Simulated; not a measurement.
## Geometry relaxation, with input and output: Ge2O4 (charge +1)

The run: geometry relaxation of Ge2O4, charge +1, multiplicity 2. Method and program: UKS PBE-D4/def2-SVP.

The geometry: GFN2-xTB start. Figures and captions count atoms from 1; the log counts them from 0 in places.

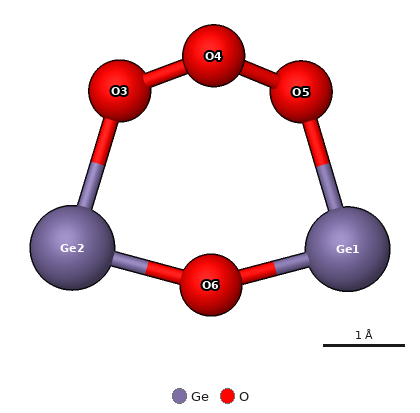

Figure 1. The starting structure (ball-and-stick view, seen on its broad side; atoms are numbered from 1 in the order of the input). Sticks mark near contacts. Bond lengths as drawn: Ge–O 1.78 to 2.03 Å and O–O 1.32 Å.

## Results in brief

- outcome: converged
- total energy: −121168.7078 eV
- mean-field energy: −121168.4934 eV
- dispersion energy: −0.2144 eV
- ⟨S²⟩: 0.752
- HOMO (either spin): −11.80 eV
- LUMO (either spin): −10.78 eV
- largest force (length of the vector) at the end: 0.006 eV/Å
- hardware: 4 threads of Arm Neoverse V2, 23 GiB of memory available, shared host
- wall time: 8.5 s (CPU time 30 s)
- peak memory: 0.19 GiB

## The input
```yaml
crystal:
  periodic: [false, false, false]
  atoms:
    - {symbol: Ge, position_ang: [-0.229030, 1.375650, -1.385770]}
    - {symbol: Ge, position_ang: [-1.462890, -0.421020, 1.245050]}
    - {symbol: O, position_ang: [0.506250, -0.891430, 1.089510]}
    - {symbol: O, position_ang: [1.170430, -0.875960, -0.048930]}
    - {symbol: O, position_ang: [1.318790, 0.288460, -0.647540]}
    - {symbol: O, position_ang: [-1.303530, 0.524290, -0.252310]}
basis:
  gaussian: {orbitals: def2-SVP}
total_charge: 1
magnetization: {spin_polarized: true, initial_magnetization: 1}
hamiltonian: {xc: pbe, dispersion: d4}
scf: {lower_state_search: "off"}
output: {orbitals: {seedname: orbitals}}
relax: {f_tol: 0.02, max_steps: 100}
```

Launched with:
```bash
dft run in.yaml --threads 4 --pin off --events-out ev --progress --plain --max-ram 4787MiB
```

## The program's output
```
Functional definition: PBE
  name "PBE"
  cite "Perdew, Burke & Ernzerhof, Phys. Rev. Lett. 77, 3865 (1996) doi:10.1103/PhysRevLett.77.3865"
  parent pbe
  parameter kappa = 0.804
  parameter beta = 0.06672455060314922
  exchange = pbe_x(kappa = kappa, mu = beta*pi^2/3)
  correlation = pbe_c(beta = beta)
these checks for a lower state are left out or cut short: stability, starts, cluster_reference, orbital_swaps, neighbouring_geometries, increment
1274 factors; their error is unknown
mean field evaluation 1: about -121134.8656 eV, gradient 8.4e1 eV
mean field evaluation 2: about -120754.3815 eV, gradient 2.4e2 eV
mean field evaluation 4: about -121107.7579 eV, gradient 1.1e2 eV
mean field evaluation 8: about -121168.4282 eV, gradient 2.1e0 eV
mean field evaluation 16: about -121168.3594 eV, gradient 5.6e-4 eV
mean field -121168.35943562 eV, -4452.8550783953 hartree, gradient 7.8e-6 eV, S^2 0.752401; 0 other end points of the search recorded, 0 dependent functions left out
the calculation of the forces begins
reference -121168.35946831 eV, -4452.8550795963 hartree; 48, 47 occupied and 72, 73 virtual orbitals, 1274 factors
relax step   1: F+E_penalty+E_count = -121168.57429545 eV  Δ(F+E_penalty+E_count) = +0.000e0 eV  max|allowed force component| = 1.479e0 eV/Å  Δτ_max = 0.0000 Å  (22 SCF iters, accepted)
these checks for a lower state are left out or cut short: stability, starts, cluster_reference, orbital_swaps, neighbouring_geometries, increment
1274 factors; their error is unknown
mean field evaluation 32: about -121168.4646 eV, gradient 1.1e-6 eV
mean field -121168.46464494 eV, -4452.8589447664 hartree, gradient 1.1e-6 eV, S^2 0.752395; 0 other end points of the search recorded, 0 dependent functions left out
the calculation of the forces begins
reference -121168.46467764 eV, -4452.8589459681 hartree; 48, 47 occupied and 72, 73 virtual orbitals, 1274 factors
relax step   2: F+E_penalty+E_count = -121168.67921786 eV  Δ(F+E_penalty+E_count) = -1.049e-1 eV  max|allowed force component| = 7.358e-1 eV/Å  Δτ_max = 0.0875 Å  (28 SCF iters, accepted)
these checks for a lower state are left out or cut short: stability, starts, cluster_reference, orbital_swaps, neighbouring_geometries, increment
1274 factors; their error is unknown
mean field -121168.48933691 eV, -4452.8598521796 hartree, gradient 3.7e-6 eV, S^2 0.752344; 0 other end points of the search recorded, 0 dependent functions left out
the calculation of the forces begins
reference -121168.48936955 eV, -4452.8598533791 hartree; 48, 47 occupied and 72, 73 virtual orbitals, 1274 factors
relax step   3: F+E_penalty+E_count = -121168.70411273 eV  Δ(F+E_penalty+E_count) = -2.489e-2 eV  max|allowed force component| = 7.538e-2 eV/Å  Δτ_max = 0.0820 Å  (25 SCF iters, accepted)
these checks for a lower state are left out or cut short: stability, starts, cluster_reference, orbital_swaps, neighbouring_geometries, increment
1274 factors; their error is unknown
mean field -121168.49147305 eV, -4452.8599306814 hartree, gradient 1.6e-6 eV, S^2 0.752388; 0 other end points of the search recorded, 0 dependent functions left out
the calculation of the forces begins
reference -121168.49150576 eV, -4452.8599318835 hartree; 48, 47 occupied and 72, 73 virtual orbitals, 1274 factors
relax step   4: F+E_penalty+E_count = -121168.70567239 eV  Δ(F+E_penalty+E_count) = -1.560e-3 eV  max|allowed force component| = 8.939e-2 eV/Å  Δτ_max = 0.0586 Å  (24 SCF iters, accepted)
these checks for a lower state are left out or cut short: stability, starts, cluster_reference, orbital_swaps, neighbouring_geometries, increment
1274 factors; their error is unknown
mean field -121168.49334005 eV, -4452.8599992923 hartree, gradient 2.5e-6 eV, S^2 0.752396; 0 other end points of the search recorded, 0 dependent functions left out
the calculation of the forces begins
reference -121168.49337275 eV, -4452.8600004939 hartree; 48, 47 occupied and 72, 73 virtual orbitals, 1274 factors
relax step   5: F+E_penalty+E_count = -121168.70765998 eV  Δ(F+E_penalty+E_count) = -1.988e-3 eV  max|allowed force component| = 2.670e-2 eV/Å  Δτ_max = 0.0245 Å  (21 SCF iters, accepted)
these checks for a lower state are left out or cut short: stability, starts, cluster_reference, orbital_swaps, neighbouring_geometries, increment
1274 factors; their error is unknown
mean field -121168.49336069 eV, -4452.8600000507 hartree, gradient 2.4e-6 eV, S^2 0.752390; 0 other end points of the search recorded, 0 dependent functions left out
the calculation of the forces begins
reference -121168.49339338 eV, -4452.8600012520 hartree; 48, 47 occupied and 72, 73 virtual orbitals, 1274 factors
relax step   6: F+E_penalty+E_count = -121168.70773084 eV  Δ(F+E_penalty+E_count) = -7.086e-5 eV  max|allowed force component| = 4.137e-3 eV/Å  Δτ_max = 0.0031 Å  (18 SCF iters, accepted)
```

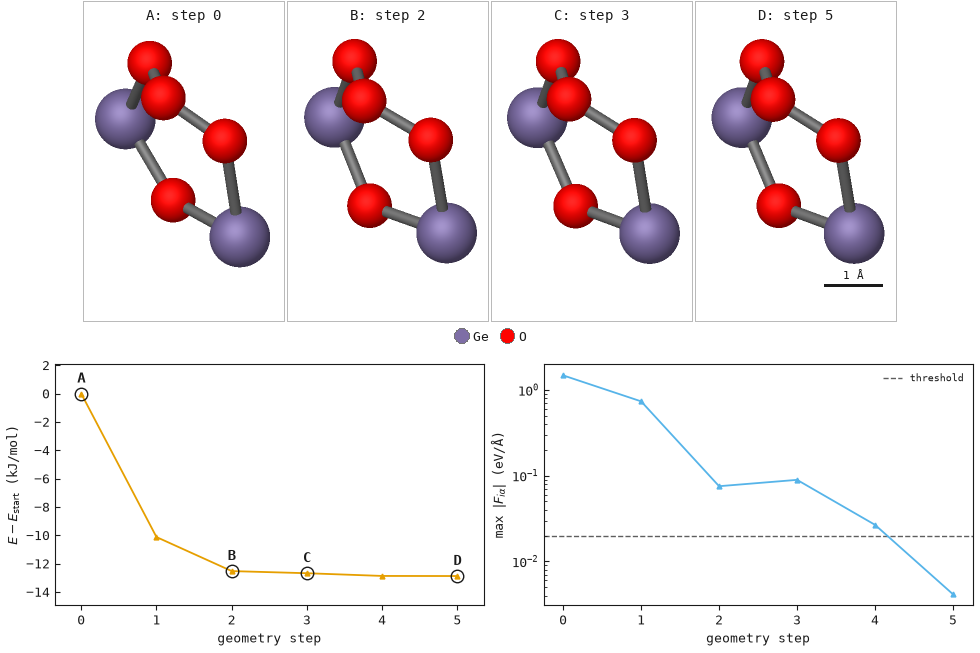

Figure 2. Frames of the relaxation (ball-and-stick view, seen at a tilt) above the curves, on which the letters mark them (the first geometry is step 0 here and step 1 in the log).

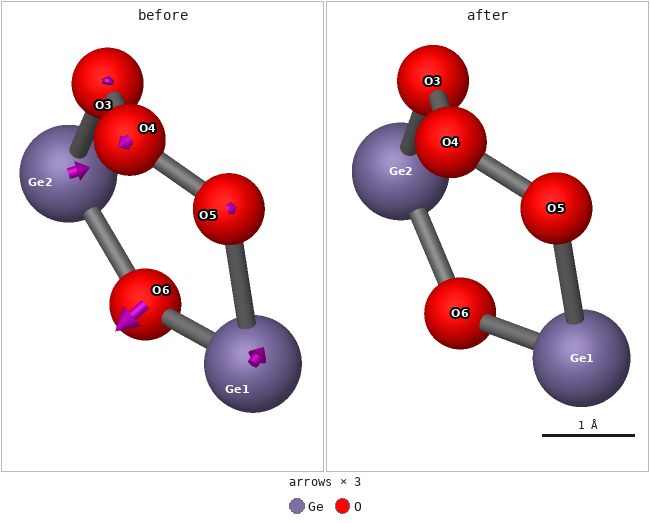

Figure 3. Before (left) and after (right) the relaxation, at one scale (ball-and-stick view, seen at a tilt). The pink arrows give the displacements, magnified 3 times. Over 5 geometry steps the energy falls by 12.9 kJ/mol. Largest force component: 1.5 eV/Å at the start, 0.0041 eV/Å at the end. The atom that moves furthest after the best rigid fit is O6 (0.15 Å). Largest moves by element: O 0.15 Å, Ge 0.08 Å. Distances before and after: O3–O4 1.318 → 1.357 Å, Ge1–O6 1.779 → 1.804 Å, Ge1–O5 2.030 → 2.013 Å. Among the angles that change: Ge1–O6–Ge2 147.7° → 136.6°, O3–Ge2–O6 88.4° → 92.2°, O3–O4–O5 117.4° → 114.9°. (Atoms are counted from 1 in the order of the input.)

```
Total energy: -121168.70776353 eV, -4452.8678792099 hartree
Atom 0 at    -0.206355     1.403881    -1.314300 Å, force    -0.000337    -0.001916     0.003792 eV/Å
Atom 1 at    -1.415949    -0.357513     1.268181 Å, force     0.002829     0.002535    -0.002177 eV/Å
Atom 2 at     0.518447    -0.892795     1.117908 Å, force    -0.002323    -0.000829    -0.004137 eV/Å
Atom 3 at     1.151739    -0.911415    -0.081992 Å, force     0.003800     0.002335     0.003699 eV/Å
Atom 4 at     1.343525     0.308243    -0.644782 Å, force    -0.003440    -0.002265    -0.000925 eV/Å
Atom 5 at    -1.391387     0.449589    -0.345005 Å, force    -0.000529     0.000140    -0.000251 eV/Å
Dipole moment:    -0.349087     0.239261    -0.000208 e Å
Checks for a lower state left out: stability, starts, cluster_reference, orbital_swaps, neighbouring_geometries, increment
```

## Trajectory as extended XYZ (Å, eV, eV/Å), 6 frames, from step=1 to step=6
```
6
Properties=species:S:1:pos:R:3:forces:R:3 step=1 energy=-121168.57429
Ge   -0.2290    1.3757   -1.3858    0.4161   0.0814  -0.0046
Ge   -1.4629   -0.4210    1.2450    0.2740  -0.1318   0.3104
O     0.5062   -0.8914    1.0895   -0.6819   0.0389   1.4257
O     1.1704   -0.8760   -0.0489    0.4973  -1.4786  -0.7577
O     1.3188    0.2885   -0.6475    0.2698   1.4414  -0.6227
O    -1.3035    0.5243   -0.2523   -0.7753   0.0487  -0.3511
6
Properties=species:S:1:pos:R:3:forces:R:3 step=2 energy=-121168.67922
Ge   -0.2175    1.3956   -1.3467    0.2448   0.0050   0.0312
Ge   -1.4394   -0.3844    1.2604    0.1958  -0.0679   0.1420
O     0.5205   -0.8926    1.1087   -0.3770   0.0975   0.6305
O     1.1504   -0.8956   -0.0715    0.2335  -0.7358  -0.3856
O     1.3394    0.2987   -0.6432    0.0369   0.7031  -0.2517
O    -1.3533    0.4782   -0.3076   -0.3339  -0.0019  -0.1664
6
Properties=species:S:1:pos:R:3:forces:R:3 step=3 energy=-121168.70411
Ge   -0.2022    1.4120   -1.3044   -0.0216  -0.0706   0.0283
Ge   -1.4110   -0.3476    1.2754    0.0302  -0.0008  -0.0754
O     0.5256   -0.8845    1.1209   -0.0584  -0.0338  -0.0079
O     1.1218   -0.9132   -0.0973    0.0601   0.0381   0.0585
O     1.3478    0.3115   -0.6350   -0.0353   0.0028  -0.0579
O    -1.3821    0.4217   -0.3595    0.0249   0.0643   0.0544
6
Properties=species:S:1:pos:R:3:forces:R:3 step=4 energy=-121168.70567
Ge   -0.2061    1.3938   -1.3205   -0.0248   0.0552  -0.0037
Ge   -1.4152   -0.3672    1.2612   -0.0423   0.0315   0.0324
O     0.5228   -0.8919    1.1194   -0.0037  -0.0298  -0.0515
O     1.1575   -0.9134   -0.0805    0.0003   0.0618   0.0415
O     1.3470    0.3082   -0.6419   -0.0189  -0.0533  -0.0164
O    -1.4060    0.4705   -0.3377    0.0894  -0.0654  -0.0024
6
Properties=species:S:1:pos:R:3:forces:R:3 step=5 energy=-121168.70766
Ge   -0.2065    1.4037   -1.3167   -0.0046  -0.0169   0.0228
Ge   -1.4173   -0.3595    1.2684    0.0155   0.0129  -0.0199
O     0.5183   -0.8926    1.1179    0.0003  -0.0110  -0.0072
O     1.1530   -0.9118   -0.0816   -0.0114   0.0267   0.0128
O     1.3433    0.3083   -0.6447    0.0010  -0.0104  -0.0072
O    -1.3908    0.4520   -0.3431   -0.0007  -0.0013  -0.0012
6
Properties=species:S:1:pos:R:3:forces:R:3 step=6 energy=-121168.70773
Ge   -0.2064    1.4039   -1.3143   -0.0003  -0.0019   0.0038
Ge   -1.4159   -0.3575    1.2682    0.0028   0.0025  -0.0022
O     0.5184   -0.8928    1.1179   -0.0023  -0.0008  -0.0041
O     1.1517   -0.9114   -0.0820    0.0038   0.0023   0.0037
O     1.3435    0.3082   -0.6448   -0.0034  -0.0023  -0.0009
O    -1.3914    0.4496   -0.3450   -0.0005   0.0001  -0.0003
```

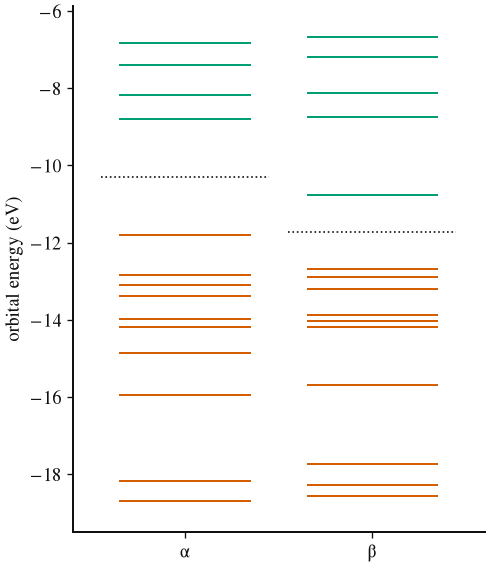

Figure 4. Orbital energies near the frontier for α and β spins; the dotted line parts filled from empty levels, and levels within 0.02 eV of each other stand side by side. α: highest filled −11.80 eV, lowest empty −8.79 eV, 3.01 eV apart; β: highest filled −12.69 eV, lowest empty −10.78 eV, 1.91 eV apart.
